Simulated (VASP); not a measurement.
# A VASP study of TePb (optB86b-vdW): structure first, properties next, part 2 of 5

What structure and properties does optB86b-vdW give TePb, and how near are they to the measured ones? Left out of this account: 1 further run (relaxation: it shows nothing beyond the runs told). The start is a cell from a database of measured crystal structures.

VASP 6.6.1; optB86b-vdW; plane waves and PAW (Te, Pb_d).

So far, gap on the k-mesh (eV): step 2 (relaxing cell and atoms (optB86b-vdW)) 1.04. The relaxed cell has a = 6.502 Å (conventional setting).

## (4) Single point with fields (optB86b-vdW)

The relaxed cell gets a fresh self-consistent run, on a basis set for its own volume, to fix the density and to check the remaining stress.

INCAR

```
SYSTEM = TePb
PREC = Accurate
ENCUT = 400
EDIFF = 1E-06
NELM = 100
ISMEAR = 0
SIGMA = 0.05
LREAL = .FALSE.
ALGO = Normal
GGA = MK
AGGAC = 0
LUSE_VDW = .TRUE.
PARAM1 = 0.1234
PARAM2 = 1
LASPH = .TRUE.
NBANDS = 16
LORBIT = 11
LWAVE = .FALSE.
LCHARG = .TRUE.
ISIF = 2
LELF = .TRUE.
LVHAR = .TRUE.
```

POSCAR

```
TePb
1.0
    0.0000000000      3.2511734240      3.2511734240
    3.2511734240      0.0000000000      3.2511734240
    3.2511734240      3.2511734240      0.0000000000
Te Pb
1 1
Direct
    0.5000000000      0.5000000000      0.5000000000
    0.0000000000      0.0000000000      0.0000000000
```

KPOINTS

```
Automatic mesh
0
Gamma
7 7 7
0 0 0
```

The projector-augmented-wave data sets are Te and Pb_d (PBE family, release 64).

Command:

```sh
$ mpirun -np 2 vasp_std
```

The program printed:

```text
[banner, memory and clock lines left out]
running    2 mpi-ranks, on    1 nodes
 distrk:  each k-point on    2 cores,    1 groups
 distr:  one band on    1 cores,    2 groups

 POSCAR found type information on POSCAR TePb
 POSCAR found :  2 types and       2 ions
 [... a notice as in an earlier step ...]

 [... a notice as in an earlier step ...]

 LDA part: xc-table for (Slater+PW92), standard interpolation
 POSCAR, INCAR and KPOINTS ok, starting setup
 FFT: planning ... GRIDC
 FFT: planning ... GRID_SOFT
 FFT: planning ... GRID
 WAVECAR not read
 entering main loop
       N       E                     dE             d eps       ncg     rms          rms(c)
DAV:   1     0.144157469237E+03    0.14416E+03   -0.78323E+03   648   0.987E+02
DAV:   2     0.591482855905E+01   -0.13824E+03   -0.13489E+03   712   0.279E+02
DAV:   3    -0.249849851263E+01   -0.84133E+01   -0.83939E+01   848   0.761E+01
DAV:   4    -0.270661207445E+01   -0.20811E+00   -0.20809E+00   856   0.148E+01
DAV:   5    -0.271249707679E+01   -0.58850E-02   -0.58850E-02   880   0.192E+00    0.315E+00
DAV:   6    -0.258069019952E+01    0.13181E+00   -0.32336E-01   912   0.394E+00    0.195E+00
DAV:   7    -0.257837762186E+01    0.23126E-02   -0.83860E-02   808   0.139E+00    0.889E-01
DAV:   8    -0.258050137699E+01   -0.21238E-02   -0.88760E-03   808   0.958E-01    0.122E-01
DAV:   9    -0.258049409979E+01    0.72772E-05   -0.10761E-03   968   0.312E-01    0.411E-02
DAV:  10    -0.258053510960E+01   -0.41010E-04   -0.13292E-04   776   0.819E-02    0.220E-02
DAV:  11    -0.258054469400E+01   -0.95844E-05   -0.21553E-05   840   0.301E-02    0.945E-03
DAV:  12    -0.258054480031E+01   -0.10631E-06   -0.11676E-06   592   0.114E-02
   1 F= -.25805448E+01 E0= -.25805448E+01  d E =-.158902E-10
```

Wall time 31 s (2 MPI ranks of Intel Xeon Platinum 8488C (Sapphire Rapids), shared host); peak memory 0.52 GiB; 59 s of CPU time.

Parts of OUTCAR (step 4):

```text
The static configuration has the point symmetry O_h .

 Found     20 irreducible k-points:

   NELECT =      20.0000    total number of electrons

 E-fermi :   5.3830

Total vdW correction in eV:      3.7711181

  Total        0.0016679      0.0016679      0.0016679     -0.0000000      0.0000000     -0.0000000
  in kB        0.0388796      0.0388796      0.0388796     -0.0000000      0.0000000     -0.0000000
  external PRESSURE =       0.0388796 kB  Pullay stress =       0.0000000 kB

 POSITION                                       TOTAL-FORCE (eV/Angst)
 -----------------------------------------------------------------------------------
      3.25117      3.25117      3.25117         0.000000      0.000000     -0.000000
      0.00000      0.00000      0.00000        -0.000000     -0.000000      0.000000
 -----------------------------------------------------------------------------------
    total drift:                               -0.000000      0.000000      0.000000

Total vdW correction in eV:      3.7711030

[... 18 parts as in an earlier step ...]
```

Numbers from this step:

- SCF cycles: 12

Valence electrons inside each PAW sphere by angular momentum. Sphere charges, by row:

| atom | s (e) | p (e) | d (e) | tot (e) |
| --- | --- | --- | --- | --- |
| Te1 | 1.375 | 1.995 | 0.017 | 3.387 |
| Pb2 | 1.453 | 0.575 | 9.829 | 11.86 |

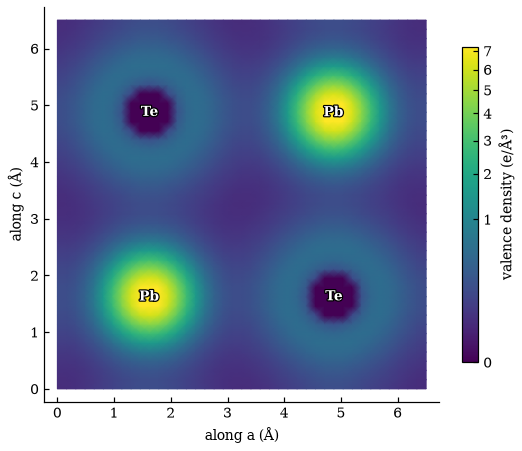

Valence density in the ac plane of the conventional cell at fractional y = 0.000, with atoms of Te and Pb within 0.2 Å of it. It is the smooth field of the valence electrons, not physical close to the nuclei. The map starts off the cell's origin, so that atoms lie inside it. The colour scale is stretched toward low values.

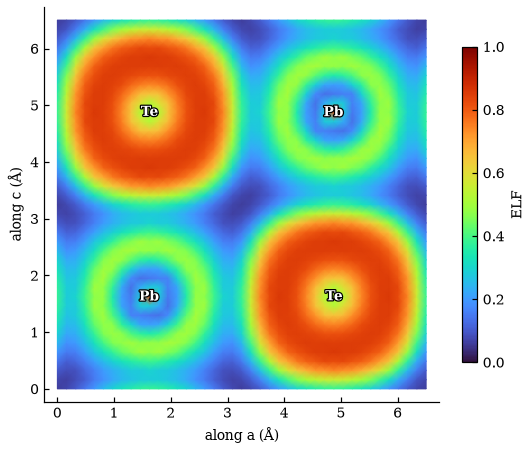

ELF in the ac plane of the conventional cell at fractional y = 0.000, with atoms of Te and Pb within 0.2 Å of it. It is the smooth field of the valence electrons, not physical close to the nuclei. The map starts off the cell's origin, so that atoms lie inside it.

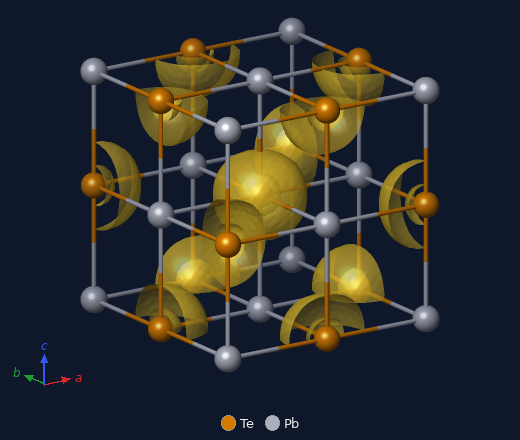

Surface of ELF = 0.78.

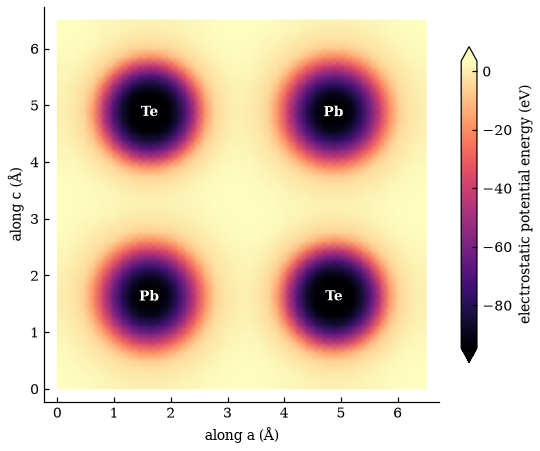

Electrostatic potential energy in the ac plane of the conventional cell at fractional y = 0.000, with atoms of Te and Pb within 0.2 Å of it. With pseudopotentials it is smooth inside the atoms' cores, unlike the true potential. The map starts off the cell's origin, so that atoms lie inside it.

In this run the pressure is 0.00 GPa, small enough to go on.

## (5) Band structure (optB86b-vdW)

The mesh alone shows little of the dispersion and can miss band extrema, so KPOINTS_OPT adds a path through the symmetry points after the self-consistent cycle.

Edit INCAR of step 4 so:

```diff
@@ -15,8 +15,6 @@
 LASPH = .TRUE.
-NBANDS = 16
+NBANDS = 22
 LORBIT = 11
 LWAVE = .FALSE.
-LCHARG = .TRUE.
-ISIF = 2
-LELF = .TRUE.
-LVHAR = .TRUE.
+LCHARG = .FALSE.
+KPAR = 2
```

POSCAR is that of step 4.

KPOINTS is that of step 4.

KPOINTS_OPT

```
Line mode
16
Line-mode
Reciprocal
  0.00000000   0.00000000   0.00000000 GAMMA
  0.50000000   0.00000000   0.50000000 X

  0.50000000   0.00000000   0.50000000 X
  0.50000000   0.25000000   0.75000000 W

  0.50000000   0.25000000   0.75000000 W
  0.37500000   0.37500000   0.75000000 K

  0.37500000   0.37500000   0.75000000 K
  0.00000000   0.00000000   0.00000000 GAMMA

  0.00000000   0.00000000   0.00000000 GAMMA
  0.50000000   0.50000000   0.50000000 L

  0.50000000   0.50000000   0.50000000 L
  0.62500000   0.25000000   0.62500000 U

  0.62500000   0.25000000   0.62500000 U
  0.50000000   0.25000000   0.75000000 W

  0.50000000   0.25000000   0.75000000 W
  0.50000000   0.50000000   0.50000000 L

  0.50000000   0.50000000   0.50000000 L
  0.37500000   0.37500000   0.75000000 K

  0.62500000   0.25000000   0.62500000 U
  0.50000000   0.00000000   0.50000000 X
```

Command:

```sh
$ mpirun -np 2 vasp_std
```

The program printed:

```text
[... set-up lines as in an earlier step ...]
 entering main loop
       N       E                     dE             d eps       ncg     rms          rms(c)
DAV:   1     0.158722874355E+03    0.15872E+03   -0.74842E+03   880   0.710E+02
DAV:   2     0.858920986487E+01   -0.15013E+03   -0.14203E+03   922   0.236E+02
DAV:   3    -0.237944464571E+01   -0.10969E+02   -0.10902E+02  1106   0.707E+01
DAV:   4    -0.269642900465E+01   -0.31698E+00   -0.31683E+00  1030   0.126E+01
DAV:   5    -0.271203604009E+01   -0.15607E-01   -0.15606E-01  1274   0.281E+00    0.312E+00
DAV:   6    -0.258055454536E+01    0.13148E+00   -0.24977E-01  1340   0.283E+00    0.186E+00
DAV:   7    -0.257834462331E+01    0.22099E-02   -0.75643E-02  1136   0.104E+00    0.916E-01
DAV:   8    -0.258083472979E+01   -0.24901E-02   -0.97401E-03  1096   0.815E-01    0.202E-01
DAV:   9    -0.258048211522E+01    0.35261E-03   -0.16676E-03  1340   0.359E-01    0.807E-02
DAV:  10    -0.258054064796E+01   -0.58533E-04   -0.16539E-04  1030   0.738E-02    0.214E-02
DAV:  11    -0.258054545582E+01   -0.48079E-05   -0.42294E-05  1132   0.438E-02    0.150E-02
DAV:  12    -0.258054522725E+01    0.22857E-06   -0.34076E-06  1018   0.800E-03
   1 F= -.25805452E+01 E0= -.25805452E+01  d E =-.408373E-12
 Start KPOINTS_OPT (optional k-point list driver)
k-point batch [1-20\160]
       N       E                     dE             ncg
DAV:   1     0.109095659040E+04   -0.50566E+04      880
DAV:   2    -0.198023060477E+04   -0.30712E+04      970
DAV:   3    -0.219261553823E+04   -0.21238E+03     1086
DAV:   4    -0.219825647221E+04   -0.56409E+01     1056
DAV:   5    -0.219854880018E+04   -0.29233E+00     1280
DAV:   6    -0.219856147571E+04   -0.12676E-01     1172
DAV:   7    -0.219856157710E+04   -0.10139E-03     1264
DAV:   8    -0.219856158027E+04   -0.31706E-05      888
DAV:   9    -0.219856158057E+04   -0.29932E-06      840
[...]
k-point batch [141-160\160]
       N       E                     dE             ncg
DAV:   1     0.869252589540E+03   -0.10363E+05      880
DAV:   2    -0.206752259375E+04   -0.29368E+04      930
DAV:   3    -0.227959938830E+04   -0.21208E+03     1188
DAV:   4    -0.228520111651E+04   -0.56017E+01     1086
DAV:   5    -0.228544263152E+04   -0.24152E+00     1226
DAV:   6    -0.228545445823E+04   -0.11827E-01     1232
DAV:   7    -0.228545452895E+04   -0.70728E-04     1218
DAV:   8    -0.228545452990E+04   -0.94389E-06      900
```

It took 1.8 min on 2 MPI ranks; peak memory 0.69 GiB.

Parts of OUTCAR (step 5):

```text
   k-points           NKPTS =     20   k-points in BZ     NKDIM =     20   number of bands    NBANDS=     22

   NELECT =      20.0000    total number of electrons

 E-fermi :   5.4037

 k-point     1 :       0.0000    0.0000    0.0000
  band No.  band energies     occupation
    ...
      6      -6.5905      2.00000
      7      -0.4232      2.00000
      8       4.0192      2.00000
      9       4.0192      2.00000
     10       4.0192      2.00000
     11       9.2930      0.00000
     12       9.2930      0.00000
     13       9.2930      0.00000
     14      11.1639      0.00000
     15      11.1639      0.00000
    ...

Total vdW correction in eV:      3.7711802

  Total       -0.0015235     -0.0015235     -0.0015235     -0.0000000     -0.0000000     -0.0000000
  in kB       -0.0355139     -0.0355139     -0.0355139     -0.0000000     -0.0000000     -0.0000000
  external PRESSURE =      -0.0355139 kB  Pullay stress =       0.0000000 kB

 POSITION                                       TOTAL-FORCE (eV/Angst)
 -----------------------------------------------------------------------------------
      3.25117      3.25117      3.25117         0.000000     -0.000000      0.000000
      0.00000      0.00000      0.00000        -0.000000      0.000000     -0.000000
 -----------------------------------------------------------------------------------
    total drift:                               -0.000000      0.000000      0.000000

  FREE ENERGIE OF THE ION-ELECTRON SYSTEM (eV)
  ---------------------------------------------------
  free  energy   TOTEN  =        -2.5805452273 eV

  energy  without entropy=       -2.5805452273  energy(sigma->0) =       -2.58054523

Total vdW correction in eV:      3.7710881

[... 7 parts as in an earlier step ...]

[... 9 further parts left out ...]
```

Spin-orbit coupling is off here; with elements this heavy it splits and shifts levels by tenths of an eV or more.

Numbers from this step:

```
bands                             : 22
Fermi energy                      : 5.404 eV
pressure                          : -0.003551 GPa
least gap on mesh and path        : 0.7729 eV
least direct gap on mesh and path : 0.7729 eV
valence top at k                  : 0.5, 0.5, 0.5
conduction bottom at k            : 0.5, 0.5, 0.5
least direct gap at k             : 0.5, 0.5, 0.5
```

Electronic bands along the path, in eV, zero at the valence-band top; v1 is the highest filled band, c1 the lowest empty one:

| point | v4 | v3 | v2 | v1 | c1 | c2 | c3 | c4 |
| --- | --- | --- | --- | --- | --- | --- | --- | --- |
| Γ | -5.69 | -1.25 | -1.25 | -1.25 | 4.02 | 4.02 | 4.02 | 5.89 |
| X | -7.31 | -4.32 | -2.67 | -2.67 | 3.43 | 5.37 | 5.37 | 6.58 |
| W | -7.96 | -3.63 | -3.63 | -0.31 | 1.68 | 5.24 | 5.24 | 6.80 |
| K | -7.94 | -3.95 | -2.18 | -1.99 | 3.56 | 3.75 | 5.19 | 5.87 |
| Γ | -5.69 | -1.25 | -1.25 | -1.25 | 4.02 | 4.02 | 4.02 | 5.89 |
| L | -8.52 | -0.80 | -0.80 | 0.00 | 0.77 | 1.32 | 1.32 | 8.43 |
| U | -7.94 | -3.95 | -2.18 | -1.99 | 3.56 | 3.75 | 5.19 | 5.87 |
| W | -7.96 | -3.63 | -3.63 | -0.31 | 1.68 | 5.24 | 5.24 | 6.80 |
| L | -8.52 | -0.80 | -0.80 | 0.00 | 0.77 | 1.32 | 1.32 | 8.43 |
| K | -7.94 | -3.95 | -2.18 | -1.99 | 3.56 | 3.75 | 5.19 | 5.87 |
| jump to U | -7.94 | -3.95 | -2.18 | -1.99 | 3.56 | 3.75 | 5.19 | 5.87 |
| X | -7.31 | -4.32 | -2.67 | -2.67 | 3.43 | 5.37 | 5.37 | 6.58 |

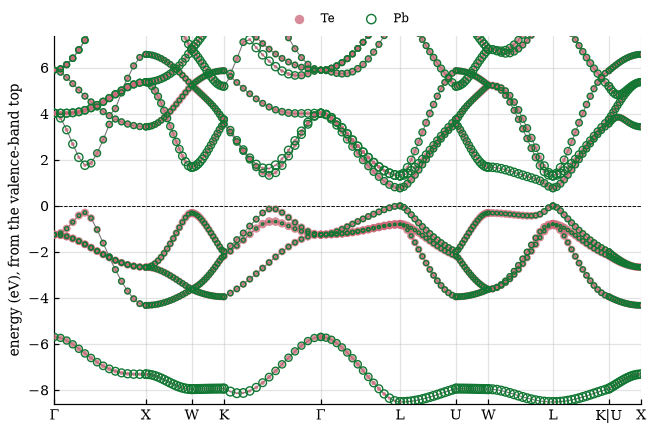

Electronic bands along the path; dots are coloured as in the legend, and their area grows with the weight.

The path lowers the gap by 0.26 eV against the mesh alone, so a band edge lies off the mesh.

## (6) Density of states (optB86b-vdW)

A density of states needs more k-points than a total energy; ISMEAR = -5 takes tetrahedra, and LORBIT projects the states on the PAW spheres. The mesh is finer than in the run before.

Edit INCAR of step 5 so:

```diff
@@ -5,3 +5,3 @@
 NELM = 100
-ISMEAR = 0
+ISMEAR = -5
 SIGMA = 0.05
@@ -20 +20,2 @@
 KPAR = 2
+NEDOS = 2001
```

POSCAR is that of step 5.

KPOINTS

```
Automatic mesh
0
Gamma
11 11 11
0 0 0
```

Command:

```sh
$ mpirun -np 2 vasp_std
```

The program printed:

```text
[... set-up lines as in an earlier step ...]
 entering main loop
       N       E                     dE             d eps       ncg     rms          rms(c)
DAV:   1     0.155564008913E+03    0.15556E+03   -0.75379E+03  2494   0.715E+02
DAV:   2     0.840134420554E+01   -0.14716E+03   -0.14023E+03  2654   0.234E+02
DAV:   3    -0.238986040993E+01   -0.10791E+02   -0.10723E+02  3078   0.695E+01
DAV:   4    -0.269825106729E+01   -0.30839E+00   -0.30826E+00  2986   0.123E+01
DAV:   5    -0.271183466446E+01   -0.13584E-01   -0.13583E-01  3590   0.248E+00    0.313E+00
DAV:   6    -0.257955957209E+01    0.13228E+00   -0.24708E-01  3698   0.286E+00    0.183E+00
DAV:   7    -0.257721725406E+01    0.23423E-02   -0.74974E-02  3116   0.103E+00    0.901E-01
DAV:   8    -0.257974635098E+01   -0.25291E-02   -0.96290E-03  2996   0.821E-01    0.203E-01
DAV:   9    -0.257939488847E+01    0.35146E-03   -0.15089E-03  3708   0.350E-01    0.750E-02
DAV:  10    -0.257945659329E+01   -0.61705E-04   -0.14380E-04  2902   0.629E-02    0.231E-02
DAV:  11    -0.257946109324E+01   -0.44999E-05   -0.40863E-05  3090   0.448E-02    0.133E-02
DAV:  12    -0.257946068807E+01    0.40517E-06   -0.41428E-06  2902   0.829E-03
   1 F= -.25794607E+01 E0= -.25794607E+01  d E =0.000000E+00
```

Run time: 77 s. Hardware: 2 MPI ranks; peak memory 0.75 GiB; 2.5 min of CPU time.

From OUTCAR (step 6):

```text
   k-points           NKPTS =     56   k-points in BZ     NKDIM =     56   number of bands    NBANDS=     22

   NELECT =      20.0000    total number of electrons

 E-fermi :   5.2316

 k-point     1 :       0.0000    0.0000    0.0000
  band No.  band energies     occupation
    ...
      6      -6.5893      2.00000
      7      -0.4226      2.00000
      8       4.0205      2.00000
      9       4.0205      2.00000
     10       4.0205      2.00000
     11       9.2932      0.00000
     12       9.2932      0.00000
     13       9.2932      0.00000
     14      11.1643      0.00000
     15      11.1643      0.00000
    ...

Total vdW correction in eV:      3.7716186

  Total        0.0046831      0.0046831      0.0046831      0.0000000      0.0000000      0.0000000
  in kB        0.1091681      0.1091681      0.1091681      0.0000000      0.0000000      0.0000000
  external PRESSURE =       0.1091681 kB  Pullay stress =       0.0000000 kB

  FREE ENERGIE OF THE ION-ELECTRON SYSTEM (eV)
  ---------------------------------------------------
  free  energy   TOTEN  =        -2.5794606881 eV

  energy  without entropy=       -2.5794606881  energy(sigma->0) =       -2.57946069

Total vdW correction in eV:      3.7715554

[... 7 parts as in an earlier step ...]

[... 10 further parts left out ...]
```

This step gave:

```
irreducible k-points           : 56
free energy (TOTEN)            : -2.579 eV
Fermi energy                   : 5.232 eV
pressure                       : 0.01092 GPa
valence top at k               : 0.4545, 0, 0
conduction bottom at k         : 0.4545, 0, 0
least direct gap at k          : 0.4545, 0, 0
gap on the k-mesh              : 0.8870 eV
least direct gap on the k-mesh : 0.8870 eV
```

The density of states has structure finer than the step of the table below, so its rows give means over 1 eV, whole bins alone (the curve runs from -12.0 to 7.60 eV). Peaks (eV: height): total -10.2: 3.38, -8.0: 2.70, -0.4: 2.79, 3.7: 2.28; Te p -1.2: 0.788, -0.4: 1.04, 4.3: 0.363; Pb p -2.5: 0.236, 1.7: 0.693, 3.8: 0.486; Pb s -8.0: 1.62, -0.4: 0.278; Te s -10.2: 2.16.

States under -12.0 eV and over 7.6 eV are left out. Density of states against energy, zero at the valence-band top; means over each step; values in states/eV/cell:

| energy (eV) | total | Te p | Pb p | Pb s | Te s | Te d |
| --- | --- | --- | --- | --- | --- | --- |
| -11 | 0.840 | 0.00225 | 0.00721 | 0.0849 | 0.435 | 1.5e-5 |
| -10 | 1.09 | 0.00102 | 0.0104 | 0.0320 | 0.682 | 9.3e-5 |
| -9 | 0 | 0 | 0 | 0 | 0 | 0 |
| -8 | 1.39 | 0.0439 | 0.00279 | 0.812 | 0.0811 | 0.00233 |
| -7 | 0.531 | 0.0137 | 0.00207 | 0.277 | 0.0941 | 6.2e-4 |
| -6 | 0.0813 | 0.00150 | 3.4e-4 | 0.0410 | 0.0217 | 0 |
| -5 | 0 | 0 | 0 | 0 | 0 | 0 |
| -4 | 0.357 | 0.0841 | 0.0451 | 0.00254 | 7.5e-4 | 3.8e-4 |
| -3 | 1.24 | 0.330 | 0.151 | 0.0126 | 0.00543 | 0.00229 |
| -2 | 1.91 | 0.598 | 0.206 | 0.0311 | 0.0109 | 0.00450 |
| -1 | 1.94 | 0.715 | 0.128 | 0.0897 | 0.0115 | 0.00493 |
| 0 | 0.565 | 0.210 | 0.0212 | 0.0610 | 0.00360 | 0.00143 |
| 1 | 0.233 | 0.0132 | 0.0663 | 0.00184 | 0.0169 | 0.00447 |
| 2 | 1.66 | 0.130 | 0.540 | 0.0163 | 0.0602 | 0.0395 |
| 3 | 1.29 | 0.192 | 0.374 | 0.0187 | 0.0222 | 0.0326 |
| 4 | 1.79 | 0.319 | 0.402 | 0.0155 | 0.0102 | 0.0582 |
| 5 | 1.43 | 0.268 | 0.296 | 0.00909 | 0.00636 | 0.0480 |
| 6 | 1.23 | 0.114 | 0.190 | 0.00281 | 0.00445 | 0.0617 |
| 7 | 0.912 | 0.0204 | 0.0654 | 6.6e-4 | 0.00308 | 0.0769 |

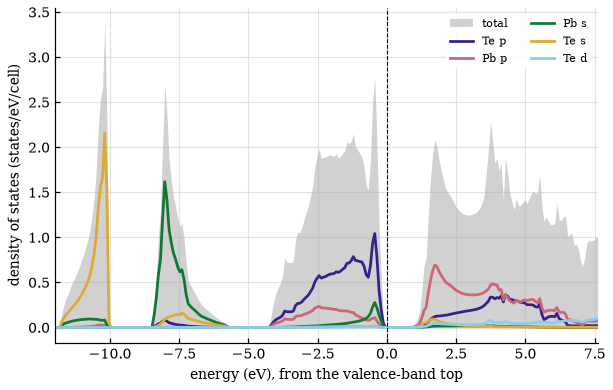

Density of states, plotted against energy.

The gap on this mesh is 0.89 eV, over the 0.77 eV of the band run, since this mesh misses a band edge. In the top eV of the valence band the largest shares in the PAW spheres are Te p 37 % and Pb s 8 %; in the lowest eV of the conduction band, Pb p 32 %, Te p 6 % and Te s 5 %. The rest lies in smaller channels or between the spheres.

[end of part 2 of 5]

[Lines on the potential files, build, host, timing and source positions are cut from VASP's logs without a mark.]

[Logs are printed without paths, hosts, clocks, repeated set-up lines and the standing remarks that a program may print on its own settings, such as how far it seeks lower states.]

[Hosts, paths, dates, database ids (printed as entryN), source tags and the programs' standing remarks are cut or masked in the printed files.]

[A measured line is paired with the nearest computed mode of its activity, which favours agreement.]

[In band tables of VASP the shares of atoms and orbitals are scaled to a sum of 1 inside the atoms' spheres.]
